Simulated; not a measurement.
Single-point calculation of Hg (charge −0.2)

The run: single-point calculation of Hg (I4₁/amd, 2 atoms in the cell, total charge −0.2). Method and program: DFT PBE, scalar-relativistic, plane waves, PAW, no spin polarisation.

The structure derives from a Materials Project entry. Figures and captions count atoms from 1; the log counts them from 0 in places.

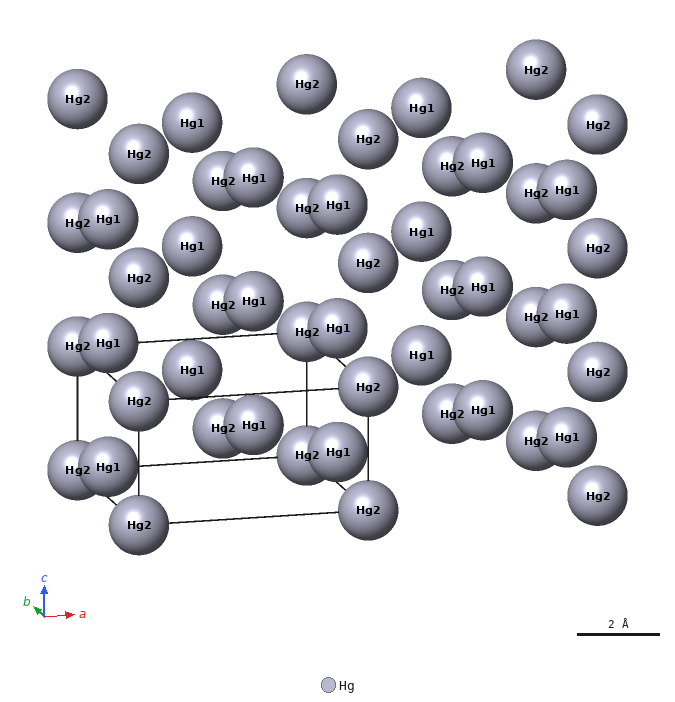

**Figure 1.** The structure as given in the input (spheres-only view of the cell 2 times as large as that of the calculation, set on its symmetry axes, repeated 2 × 1 × 3, seen slightly off an axis; atoms are numbered from 1 in the order of the input).

### Input file
```yaml
crystal:
  lattice:
    - [-2.92975414, 2.92975414, 1.57255255]
    - [2.92975414, -2.92975414, 1.57255255]
    - [2.92975414, 2.92975414, -1.57255255]
  atoms:
    - { symbol: Hg, position: [0.75, 0.25, 0.5] }
    - { symbol: Hg, position: [0.0, 0.0, 0.0] }
total_charge: -0.2
basis:
  ecutwfc: 420
  fft_grid_basis: typed
kpoints:
  mp_grid: { grid: [12, 12, 12] }
hamiltonian:
  xc: pbe
scf:
  occupations: { method: gaussian, width: 0.05 }
output:
  forces: true
  stress: true
  eigenvalues: true
  bader: true
  write_density: true
  volumetric_format: npy
```

Launched with:
```bash
dft run input.yaml --threads 1 --pin off --max-ram 2560MiB --backend cpu --events-out ev --progress --plain --runs-dir out
```

### The program's output
```
Engine: dft, aarch64-unknown-linux-gnu
Pseudopotentials: kind: paw
Pseudopotential: Hg, paw, valence charge 20, recommended cutoff 420 eV (normal), Hg.paw
Functional definition: PBE
  parameter kappa = 0.804
  parameter beta = 0.06672455060314922
  exchange = pbe_x(kappa = kappa, mu = beta*pi^2/3)
  correlation = pbe_c(beta = beta)
Crystal: 2 atoms, lattice volume = 53.992 Å³
Basis set: ecut = 420 eV, 1061 PW (Γ), exchange–correlation on 60×60×60 points (8 copies of the dense FFT grid, shifted against one another)
Bands: 25, of which v1, the nominal top of the filled ones, is band 20 counted from 1 (19 counted from 0)
Symmetry: 16 space group operations
Space group: I41/amd (ITA 141), of the structure as read, at distance tolerance 3.8e-5 Å
k-points: 163 of 1728
Non-local potential: Hg, projectors of the file, l = 0: 3, l = 1: 2, l = 2: 2, l = 3: 1
PAW form: soft (Blöchl's): semilocal exchange-correlation on the pseudo side does not see the compensation charge
PAW one-centre angular grid: Hg, 590 points (default); XC on 64 Gauss nodes
Initial density: superposition of atomic densities (neutral atoms scaled as one to the charged cell's electrons: chi_scale 0, normalization atom), corrected by the library's trained network
Initial wavefunctions: pseudopotential atomic-orbital guess
Functional: x = pbe(κ = 0.804, μ = 0.2195149727645171), c = pbe(β = 0.06672455060314922)
SCF iter   1: F=—  HF=-27624.478869 eV  |F-HF|=—  |Δ(HF+E_count)|=         —  Δρ=2.52e-2  dr2=3.73e-1  ethr=1.77e-3  ⟨swp⟩=6.1  Hψ=16418  notcnv=0
preconditioner: auto → Kerker (q_TF=auto, 2.597 Å⁻¹)  [metal: Δε(μ)=0.014 eV  Ē_g=11.613 eV  σ=0.050 eV  W_gap=0.15  n_scr=16 (ndim 8)  ℏωp=24.9 eV  f_vac=0.001  D(μ)=0.91/eV (n_scr^D=4)]
SCF iter   2: F=—  HF=-27624.363804 eV  |F-HF|=—  |Δ(HF+E_count)|=   1.15e-1  Δρ=8.25e-3  dr2=5.22e-2  ethr=9.28e-4  ⟨swp⟩=2.9  Hψ=7951  notcnv=0  defer=125
SCF iter   3: F=—  HF=-27624.349344 eV  |F-HF|=—  |Δ(HF+E_count)|=   1.45e-2  Δρ=2.24e-3  dr2=2.52e-3  ethr=1.30e-4  ⟨swp⟩=2.0  Hψ=6597  notcnv=0  defer=125
SCF iter   4: F=—  HF=-27624.350400 eV  |F-HF|=—  |Δ(HF+E_count)|=   1.06e-3  Δρ=5.37e-4  dr2=1.57e-4  ethr=6.28e-6  ⟨swp⟩=2.2  Hψ=7169  notcnv=0  defer=124
SCF iter   5: F=—  HF=-27624.350479 eV  |F-HF|=—  |Δ(HF+E_count)|=   7.90e-5  Δρ=2.17e-4  dr2=3.46e-5  ethr=3.90e-7  ⟨swp⟩=2.6  Hψ=6698  notcnv=0  defer=124
SCF iter   6: F=—  HF=-27624.350494 eV  |F-HF|=—  |Δ(HF+E_count)|=   1.52e-5  Δρ=3.50e-5  dr2=6.97e-7  ethr=8.61e-8  ⟨swp⟩=2.0  Hψ=5936  notcnv=0  defer=124
SCF iter   7: F=-27624.350494 eV  HF=-27624.350494 eV  |F-HF|=1.87e-8  |Δ(HF+E_count)|=   4.59e-7  Δρ=7.11e-6  dr2=3.43e-8  ethr=2.49e-10  ⟨swp⟩=7.9  Hψ=16934  notcnv=0
SCF 1 converged in 7 iterations: F = -27624.350494 eV  dr2 = 3.43e-8
  greatest PAW one-centre occupation: 1.000 electrons in one spin orbital (limit 2), on the Hg atom at site 1 (counted from 0), in its partial waves of l = 0
```

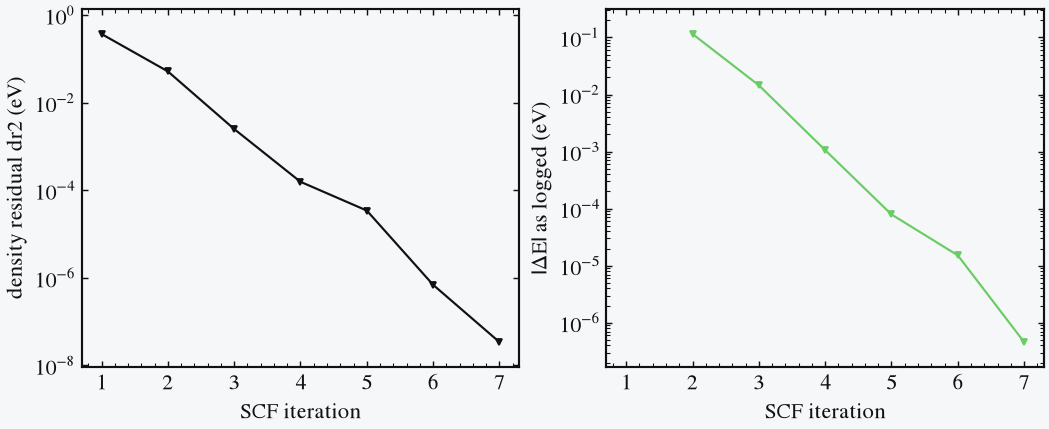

**Figure 2.** Convergence of the self-consistent field: density residual dr2 and size of the energy change against the SCF iteration. The residual falls at every step.

```
SCF converged after 7 iterations
Free energy (F): -27624.350494 eV
Harris-Foulkes:  -27624.350494 eV  (|F-HF|=1.87e-8)
Internal energy: -27624.349262 eV  (E = F + TS)
E sigma→0 (E₀):  -27624.349878 eV
Entropy (-TS):   -0.001232 eV (-0.616 meV/atom)
Fermi energy:    12.806606 eV
--- Per-component energies (eV) ---
  E_band       = -863.949887
  E_kinetic    = 1211.895133
  E_local      = -5512.850991  (includes V_loc(G=0)·N_el)
  E_nonlocal   = 144.768799
  E_hartree    = 2353.220710
  E_xc         = -443.170814
  E_vxc        = -527.537881  (∫ρ·V_xc dr)
  E_paw        = -19890.447194  (= ΣΔE_a)
  E_vpaw       = -886.666288  (= ΣTr[D̂ρ^β])
  E_aug_tail   = 0.001851  (compensation charges beyond the density's cutoff)
  E_ewald      = -5487.766758
  E_smearing   = -0.001232  (= −TS)
  E_closure    = -0.000000  (closes the sum)
  E_deformation_potential = -3.289769  (in the stress; not in F)
  Σ components = -27624.350494   (vs F -27624.350494, Δ=0.00e0)
--- Forces (eV/Å), atoms counted from 1 ---
  atom   1  Hg     0.00000000     0.00000000     0.00000000
  atom   2  Hg    -0.00000000    -0.00000000    -0.00000000
  max |Σ_I F_I| component: 8.67e-19 eV/Å
--- Stress (GPa, compression-positive) ---
        1.946636      -0.000000      -0.000000
       -0.000000       1.946636       0.000000
       -0.000000       0.000000       1.763781
  P = ⅓ Tr σ = 1.8857 GPa (18.857 kbar)
--- Band table (eV; the first three rows and the last of 163) ---
  k-point 0: bands = ["-102.2825", "-102.2803", "-50.7428", "-50.7428", "-50.7066", "-50.7066", "-50.7062", "-50.7053", "4.1460", "4.7459", "4.8551", "5.0254", "5.1218", "6.1445", "6.1445", "6.1747", "6.1747", "6.5654", "6.9864", "13.6057", "14.2792", "14.2792", "20.0435", "23.0941", "23.0941"]
  k-point 1: bands = ["-102.2825", "-102.2804", "-50.7423", "-50.7422", "-50.7087", "-50.7072", "-50.7052", "-50.7048", "4.2146", "4.7667", "4.8837", "5.0184", "5.1147", "6.1328", "6.1514", "6.1833", "6.1838", "6.5457", "6.9420", "12.6198", "14.4071", "15.1566", "20.2877", "22.6445", "22.7998"]
  k-point 2: bands = ["-102.2824", "-102.2805", "-50.7408", "-50.7404", "-50.7115", "-50.7091", "-50.7050", "-50.7037", "4.4146", "4.8288", "4.9629", "5.0044", "5.0999", "6.0919", "6.1693", "6.2025", "6.2098", "6.4924", "6.8267", "11.3556", "14.7771", "16.0847", "21.0323", "21.7240", "22.0644"]
  k-point 162: bands = ["-102.2814", "-102.2814", "-50.7462", "-50.7462", "-50.7058", "-50.7058", "-50.7035", "-50.7035", "4.8715", "4.8715", "5.0846", "5.0846", "5.9583", "5.9583", "6.1847", "6.1847", "6.2201", "6.2201", "9.7941", "9.7941", "10.8317", "10.8317", "22.6572", "22.6572", "27.1776"]
--- Bader charges: 2 sites ---
  site symbol  charge [e]  shift [e]
     0     Hg     -0.1000     0.0000
     1     Hg     -0.1000     0.0000
  estimated error of the sums over rays = 6.2e-5 e
```

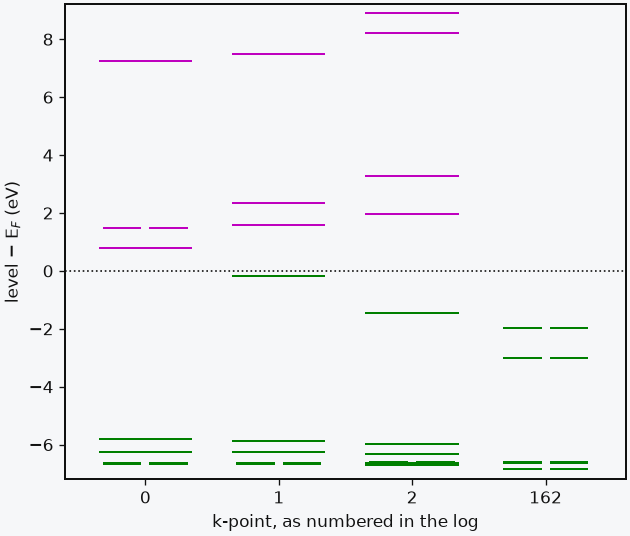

**Figure 3.** Kohn–Sham levels near the Fermi level (dotted) at the few k-points that the log prints; levels within 0.02 eV of each other stand side by side. The system is metallic on the full mesh.

### Results in brief

- outcome: converged
- space group (tolerance 0.01 Å): I4₁/amd (141)
- electrons treated: 40.200
- free energy: −27624.3505 eV
- Fermi energy: 12.807 eV
- gap on the k-point mesh: none (metallic)
- pressure: 1.89 GPa
- largest force (length of the vector): under 0.001 eV/Å
- hardware: 1 thread of Arm Neoverse V1, 24 GiB of memory available, shared host
- wall time: 20 s
- peak memory: 0.41 GiB

### Remarks

Spin–orbit coupling is left out, which matters for Hg.
